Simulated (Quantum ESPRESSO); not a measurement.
**KF (Carobbiite): band edges, effective masses and transport**

How do electrons and holes move in KF (Carobbiite)? Find the band edges, their curvature and the transport coefficients against doping.

Calculated with Quantum ESPRESSO 7.5; DFT PBEsol, scalar-relativistic, plane waves, PseudoDojo norm-conserving pseudopotentials.

## Step 1: Set-up

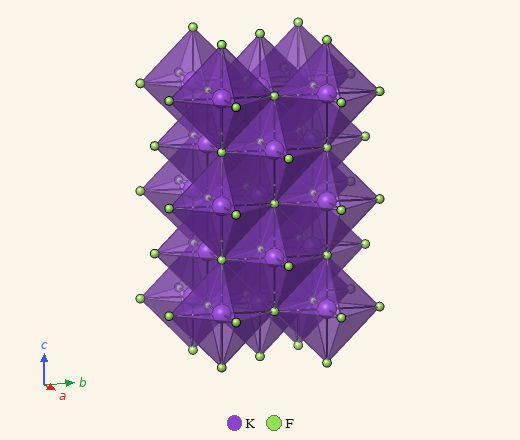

The cell as given, slightly off an axis (potassium purple, fluorine green). 1×1×2 cells are drawn. This picture shows the conventional cell, with its axes. Some periodic images of atoms are drawn too.

## Step 2: A first look on a coarse mesh

A cheap first run: it tells metal from semiconductor and sets the mesh and the occupations of what follows.

Contents of probe.in:

```
 &control
    calculation='scf',
    prefix='x',
    outdir='./tmp',
    pseudo_dir='./pseudo',
    tprnfor=.true.,
    tstress=.true.,
    verbosity='high',
 /
 &system
    ibrav=0,
    nat=2,
    ntyp=2,
    ecutwfc=84.0,
    occupations='smearing',
    smearing='gaussian',
    degauss=0.01,
 /
 &electrons
    conv_thr=1.0d-07,
    mixing_beta=0.7,
    electron_maxstep=100,
 /
ATOMIC_SPECIES
 K      39.0983  K.upf
 F      18.9984  F.upf
CELL_PARAMETERS angstrom
     0.000000000    2.671850000    2.671850000
     2.671850000    0.000000000    2.671850000
     2.671850000    2.671850000    0.000000000
ATOMIC_POSITIONS crystal
 K      0.000000000   0.000000000   0.000000000
 F      0.500000000   0.500000000   0.500000000
K_POINTS automatic
 6 6 6 0 0 0
```

The run is started by

```console
$ OMP_NUM_THREADS=1 mpirun -n 8 pw.x -nk 8 -in probe.in > probe.out
```

What it wrote:

```text
Program PWSCF v.7.5

     This program is part of the open-source Quantum ESPRESSO suite
     for quantum simulation of materials; please cite
         "P. Giannozzi et al., J. Phys.:Condens. Matter 21 395502 (2009);
         "P. Giannozzi et al., J. Phys.:Condens. Matter 29 465901 (2017);
         "P. Giannozzi et al., J. Chem. Phys. 152 154105 (2020);
     in publications or presentations arising from this work. More details at

     Message from routine setup:
     using ibrav=0 with symmetry is DISCOURAGED, use correct ibrav instead

     G-vector sticks info
     --------------------
     sticks:   dense  smooth     PW     G-vecs:    dense   smooth      PW
     Sum        1177    1177    349                26717    26717    4279

     Using Slab Decomposition

     bravais-lattice index     =            0
     lattice parameter (alat)  =       7.1405  a.u.
     unit-cell volume          =     257.4322 (a.u.)^3
     number of atoms/cell      =            2
     number of atomic types    =            2
     number of electrons       =        16.00
     number of Kohn-Sham states=           12
     kinetic-energy cutoff     =      84.0000  Ry
     charge density cutoff     =     336.0000  Ry
     scf convergence threshold =      1.0E-07
     mixing beta               =       0.7000
     number of iterations used =            8  plain     mixing
     Exchange-correlation= PBESOL
                           (   1   4  10   8   0   0   0)

     celldm(1)=   7.140456  celldm(2)=   0.000000  celldm(3)=   0.000000
     celldm(4)=   0.000000  celldm(5)=   0.000000  celldm(6)=   0.000000

     crystal axes: (cart. coord. in units of alat)
               a(1) = (   0.000000   0.707107   0.707107 )
               a(2) = (   0.707107   0.000000   0.707107 )
               a(3) = (   0.707107   0.707107   0.000000 )

     reciprocal axes: (cart. coord. in units 2 pi/alat)
               b(1) = ( -0.707107  0.707107  0.707107 )
               b(2) = (  0.707107 -0.707107  0.707107 )
               b(3) = (  0.707107  0.707107 -0.707107 )

     PseudoPot. # 1 for K  read from file:
     ./pseudo/K.upf
     Pseudo is Norm-conserving + core correction, Zval =  9.0
     Using radial grid of 2250 points,  6 beta functions with:
                l(1) =   0
                l(2) =   0
                l(3) =   1
                l(4) =   1
                l(5) =   2
                l(6) =   2

     PseudoPot. # 2 for F  read from file:
     ./pseudo/F.upf
     Pseudo is Norm-conserving + core correction, Zval =  7.0
     Using radial grid of  832 points,  5 beta functions with:
                l(1) =   0
                l(2) =   0
                l(3) =   1
                l(4) =   1
                l(5) =   2

     atomic species   valence    mass     pseudopotential
     K                 9.00    39.09830     K ( 1.00)
     F                 7.00    18.99840     F ( 1.00)

     48 Sym. Ops., with inversion, found

                                    s                        frac. trans.

      isym =  1     identity

 cryst.   s( 1) = (     1          0          0      )
                  (     0          1          0      )
                  (     0          0          1      )

 cart.    s( 1) = (  1.0000000 -0.0000000  0.0000000 )
                  ( -0.0000000  1.0000000  0.0000000 )
                  ( -0.0000000  0.0000000  1.0000000 )

      isym =  2     180 deg rotation - cart. axis [0,0,1]

 cryst.   s( 2) = (     0          1         -1      )
                  (     1          0         -1      )
                  (     0          0         -1      )

 cart.    s( 2) = ( -1.0000000  0.0000000  0.0000000 )
                  (  0.0000000 -1.0000000  0.0000000 )
                  (  0.0000000 -0.0000000  1.0000000 )

      isym =  3     180 deg rotation - cart. axis [0,1,0]

 cryst.   s( 3) = (     0         -1          1      )
                  (     0         -1          0      )
                  (     1         -1          0      )

 cart.    s( 3) = ( -1.0000000 -0.0000000 -0.0000000 )
                  (  0.0000000  1.0000000 -0.0000000 )
                  (  0.0000000  0.0000000 -1.0000000 )

      isym =  4     180 deg rotation - cart. axis [1,0,0]

 cryst.   s( 4) = (    -1          0          0      )
                  (    -1          0          1      )
                  (    -1          1          0      )

 cart.    s( 4) = (  1.0000000  0.0000000 -0.0000000 )
                  ( -0.0000000 -1.0000000 -0.0000000 )
                  ( -0.0000000 -0.0000000 -1.0000000 )

      isym =  5     180 deg rotation - cart. axis [1,1,0]

 cryst.   s( 5) = (    -1          0          1      )
[...]
cart.    s( 5) = ( -0.0000000  1.0000000 -0.0000000 )
[...]
isym =  6     180 deg rotation - cart. axis [1,-1,0]

 cryst.   s( 6) = (     0         -1          0      )
[...]
cart.    s( 6) = (  0.0000000 -1.0000000 -0.0000000 )
[...]
isym =  7      90 deg rotation - cart. axis [0,0,-1]

 cryst.   s( 7) = (     0          1          0      )
[...]
cart.    s( 7) = (  0.0000000  1.0000000  0.0000000 )
[...]
isym =  8      90 deg rotation - cart. axis [0,0,1]

 cryst.   s( 8) = (     1          0         -1      )
[...]
cart.    s( 8) = ( -0.0000000 -1.0000000  0.0000000 )
[...]
isym =  9     180 deg rotation - cart. axis [1,0,1]

 cryst.   s( 9) = (    -1          1          0      )
[...]
cart.    s( 9) = (  0.0000000  0.0000000  1.0000000 )
[...]
isym = 10     180 deg rotation - cart. axis [-1,0,1]

 cryst.   s(10) = (     0          0         -1      )
[...]
cart.    s(10) = ( -0.0000000  0.0000000 -1.0000000 )
[...]
isym = 11      90 deg rotation - cart. axis [0,1,0]

 cryst.   s(11) = (     0          0          1      )
[...]
cart.    s(11) = ( -0.0000000 -0.0000000  1.0000000 )
[...]
isym = 12      90 deg rotation - cart. axis [0,-1,0]

 cryst.   s(12) = (     1         -1          0      )
[...]
cart.    s(12) = (  0.0000000 -0.0000000 -1.0000000 )
[...]
isym = 13     180 deg rotation - cart. axis [0,1,1]

 cryst.   s(13) = (     1          0          0      )
[...]
cart.    s(13) = ( -1.0000000  0.0000000 -0.0000000 )
[...]
isym = 14     180 deg rotation - cart. axis [0,1,-1]

[...]
10.4272  11.9141  13.4615  13.4615

     occupation numbers
     1.0000   1.0000   1.0000   1.0000   1.0000   1.0000   1.0000   1.0000
     0.0000   0.0000   0.0000   0.0000

          k = 0.2357 0.0000-0.0000 (  3339 PWs)   bands (ev):

   -24.4798 -17.0644  -7.8776  -7.8776  -7.8702   1.0690   1.4063   1.4063
     8.4192  11.1953  12.7787  12.7787

     occupation numbers
     1.0000   1.0000   1.0000   1.0000   1.0000   1.0000   1.0000   1.0000
     0.0000   0.0000   0.0000   0.0000

          k = 0.3536 0.1179-0.1179 (  3348 PWs)   bands (ev):

   -24.4404 -17.0896  -8.0223  -7.9143  -7.9073   0.8998   1.2635   1.3102
     9.6644  10.8072  13.2869  13.4738

     occupation numbers
     1.0000   1.0000   1.0000   1.0000   1.0000   1.0000   1.0000   1.0000
     0.0000   0.0000   0.0000   0.0000

          k =-0.2357-0.4714 0.4714 (  3335 PWs)   bands (ev):

   -24.4081 -17.1138  -8.1304  -7.9597  -7.9066   0.8101   1.1294   1.1577
    10.5725  11.4328  13.2534  13.8067

     occupation numbers
     1.0000   1.0000   1.0000   1.0000   1.0000   1.0000   1.0000   1.0000
     0.0000   0.0000   0.0000   0.0000

          k =-0.1179-0.3536 0.3536 (  3350 PWs)   bands (ev):

   -24.4157 -17.1124  -8.0922  -7.9782  -7.8622   0.7762   1.0987   1.2368
    10.4470  11.3673  13.1899  13.6097

     occupation numbers
     1.0000   1.0000   1.0000   1.0000   1.0000   1.0000   1.0000   1.0000
     0.0000   0.0000   0.0000   0.0000

          k = 0.0000-0.2357 0.2357 (  3377 PWs)   bands (ev):

[...]
occupation numbers
[...]
k = 0.4714 0.0000-0.0000 (  3347 PWs)   bands (ev):

[...]
occupation numbers
[...]
k =-0.1179-0.5893 0.5893 (  3349 PWs)   bands (ev):

[...]
occupation numbers
[...]
k =-0.0000-0.4714 0.4714 (  3328 PWs)   bands (ev):

[...]
occupation numbers
[...]
k =-0.7071 0.0000 0.0000 (  3306 PWs)   bands (ev):

   -24.3921 -17.0590  -8.3977  -8.0404  -8.0404   1.2264   1.3803   1.3803
     9.5662  11.6940  13.0988  14.9425

     occupation numbers
     1.0000   1.0000   1.0000   1.0000   1.0000   1.0000   1.0000   1.0000
     0.0000   0.0000   0.0000   0.0000

          k =-0.2357-0.4714 0.7071 (  3360 PWs)   bands (ev):

   -24.4104 -17.0942  -8.1254  -8.0683  -7.9060   0.9322   1.1609   1.3234
    10.6410  10.7307  13.0821  14.3049

     occupation numbers
     1.0000   1.0000   1.0000   1.0000   1.0000   1.0000   1.0000   1.0000
     0.0000   0.0000   0.0000   0.0000

          k =-0.1179-0.3536 0.5893 (  3322 PWs)   bands (ev):

   -24.3953 -17.0964  -8.1847  -8.1348  -7.9071   0.9516   1.2043   1.2253
    10.9216  11.2498  12.8257  14.5539

     occupation numbers
     1.0000   1.0000   1.0000   1.0000   1.0000   1.0000   1.0000   1.0000
     0.0000   0.0000   0.0000   0.0000

          k =-0.7071 0.2357 0.0000 (  3332 PWs)   bands (ev):

   -24.3899 -17.0780  -8.3102  -8.1315  -7.9447   1.1120   1.2433   1.3175
    10.3068  11.9616  12.3317  14.8583

     occupation numbers
     1.0000   1.0000   1.0000   1.0000   1.0000   1.0000   1.0000   1.0000
     0.0000   0.0000   0.0000   0.0000

     the Fermi energy is     5.7593 ev

!    total energy              =    -109.34016582 Ry
     estimated scf accuracy    <       0.00000002 Ry
     smearing contrib. (-TS)   =      -0.00000000 Ry
     internal energy E=F+TS    =    -109.34016582 Ry

     The total energy is F=E-TS. E is the sum of the following terms:
     one-electron contribution =     -41.26627428 Ry
     hartree contribution      =      28.16507455 Ry
     xc contribution           =     -23.61775305 Ry
     ewald contribution        =     -72.62121304 Ry

     convergence has been achieved in   7 iterations

     Forces acting on atoms (cartesian axes, Ry/au):

     atom    1 type  1   force =     0.00000000    0.00000000   -0.00000000
     atom    2 type  2   force =    -0.00000000    0.00000000   -0.00000000
     The non-local contrib.  to forces
     atom    1 type  1   force =     0.00000000    0.00000000   -0.00000000
     atom    2 type  2   force =    -0.00000000    0.00000000    0.00000000
     The ionic contribution  to forces
     atom    1 type  1   force =     0.00000000    0.00000000    0.00000000
     atom    2 type  2   force =     0.00000000   -0.00000000    0.00000000
     The local contribution  to forces
     atom    1 type  1   force =    -0.00000000    0.00000000    0.00000000
     atom    2 type  2   force =    -0.00000000   -0.00000000   -0.00000000
     The core correction contribution to forces
     atom    1 type  1   force =     0.00000000    0.00000000    0.00000000
     atom    2 type  2   force =    -0.00000000    0.00000000   -0.00000000
     The Hubbard contrib.    to forces
     atom    1 type  1   force =     0.00000000    0.00000000    0.00000000
     atom    2 type  2   force =     0.00000000    0.00000000    0.00000000
     The SCF correction term to forces
     atom    1 type  1   force =     0.00000000   -0.00000000   -0.00000000
     atom    2 type  2   force =     0.00000000   -0.00000000   -0.00000000

     Total force =     0.000000     Total SCF correction =     0.000000

     Computing stress (Cartesian axis) and pressure

          total   stress  (Ry/bohr**3)                   (kbar)     P=       -7.58
  -0.00005156   0.00000000   0.00000000           -7.58        0.00        0.00
   0.00000000  -0.00005156   0.00000000            0.00       -7.58        0.00
   0.00000000   0.00000000  -0.00005156            0.00        0.00       -7.58

     kinetic stress (kbar)  20141.82      0.00      0.00
                                0.00  20141.82      0.00
                                0.00      0.00  20141.82

     local   stress (kbar) -11572.86     -0.00      0.00
                               -0.00 -11572.86     -0.00
                                0.00     -0.00 -11572.86

     nonloc. stress (kbar)   3767.26     -0.00     -0.00
                               -0.00   3767.26     -0.00
                               -0.00     -0.00   3767.26

     hartree stress (kbar)   5364.81      0.00      0.00
                                0.00   5364.81      0.00
                                0.00      0.00   5364.81

     exc-cor stress (kbar)   -424.32     -0.00      0.00
                               -0.00   -424.32      0.00
                                0.00      0.00   -424.32

     corecor stress (kbar)  -3451.59      0.00     -0.00
                                0.00  -3451.59     -0.00
                               -0.00     -0.00  -3451.59

     ewald   stress (kbar) -13832.70     -0.00      0.00
                               -0.00 -13832.70      0.00
                                0.00      0.00 -13832.70

     hubbard stress (kbar)      0.00      0.00      0.00
                                0.00      0.00      0.00
                                0.00      0.00      0.00

     DFT-D   stress (kbar)      0.00      0.00      0.00
[...]
XDM     stress (kbar)      0.00      0.00      0.00
[...]
dft-nl  stress (kbar)      0.00      0.00      0.00
                                0.00      0.00      0.00
                                0.00      0.00      0.00

     TS-vdW  stress (kbar)      0.00      0.00      0.00
                                0.00      0.00      0.00
                                0.00      0.00      0.00

     MDB     stress (kbar)      0.00      0.00      0.00
                                0.00      0.00      0.00
                                0.00      0.00      0.00

     3D-RISM stress (kbar)      0.00      0.00      0.00
                                0.00      0.00      0.00
                                0.00      0.00      0.00

     Writing all to output data dir ./tmp/x.save/ :
     XML data file, charge density, pseudopotentials, collected wavefunctions

   JOB DONE.
```

Wall time 3.2 s (8 MPI ranks of Intel Xeon Platinum 8259CL at 2.50GHz (Skylake/Cascade Lake), shared host); peak memory 0.08 GiB.

This step gave:

| Quantity | Value |
| --- | --- |
| free energy | -1487.6487 eV |
| energy per atom | -743.8244 eV |
| volume per atom | 19.07 Å³ |
| pressure | -0.758 GPa |
| gap on the ground-state mesh | 6.062 eV |

The cell starts near rest (-0.8 GPa), and the mesh shows a gap of 6.06 eV.

(Continued in part 2 of 4.)

[Launcher and loader lines and one remark on files are left out of these logs.]

[Logs are printed without paths, hosts, clocks, repeated set-up lines and the standing remarks that a program may print on its own settings, such as how far it seeks lower states.]

[Hosts, paths, dates, database ids (printed as entryN), source tags and the programs' standing remarks are cut or masked in the printed files.]
